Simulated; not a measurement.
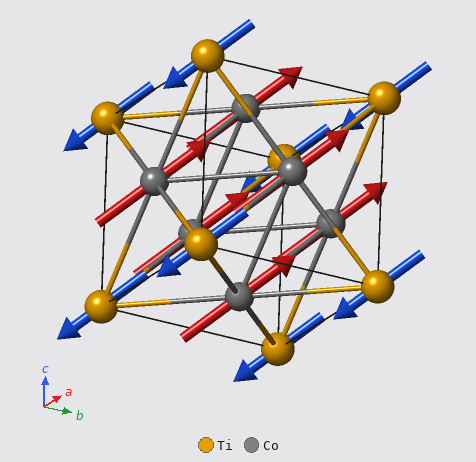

Crystal structure, ball-and-stick style, seen from a general direction. Lines trace the edges of the simulation cell. Arrows are the site magnetic moments above 0.25 μB; longer means larger, in their computed directions (spin part only); red points roughly along the largest moment (counted as +), blue roughly against it and purple across it.

This is the state reached for TiCo$_{3}$. Theory: DFT LDA, spin-orbit coupling, plane waves, PAW. Numerical settings: an energy cutoff of 420 eV, k-grid 10×10×10, Gaussian smearing of 0.05 eV, spinor wavefunctions.

**What order do the moments form, and how large are they?**

Ferrimagnetic (within this cell). Site moments: 1 Ti −0.3 μB and 3 Co +1.0 μB. The net spin moment of the whole cell is 2.6 μB.

Origin of the cell: a structure as deposited in the Crystallography Open Database. Earlier steps of the study may have refined or changed the cell and positions. It went into a calculation with the program.

At this level of theory the cell isn't at rest (stretched, at -18 GPa), so its distances can differ from those at equilibrium, the more so the softer the solid, and its magnetic state may change on relaxation.

The LDA single point with spin-orbit coupling behind this (4 atoms in its input) needed 51 s of wall time on 4 threads of AMD EPYC 7R43 (Zen 3), with a peak memory of 1.2 GiB. The command was `dft run input.yaml --threads 4 --pin off --max-ram 9216MiB --backend cpu --events-out ev --progress --plain --runs-dir out`. The host was shared with other jobs. The program was a development build.
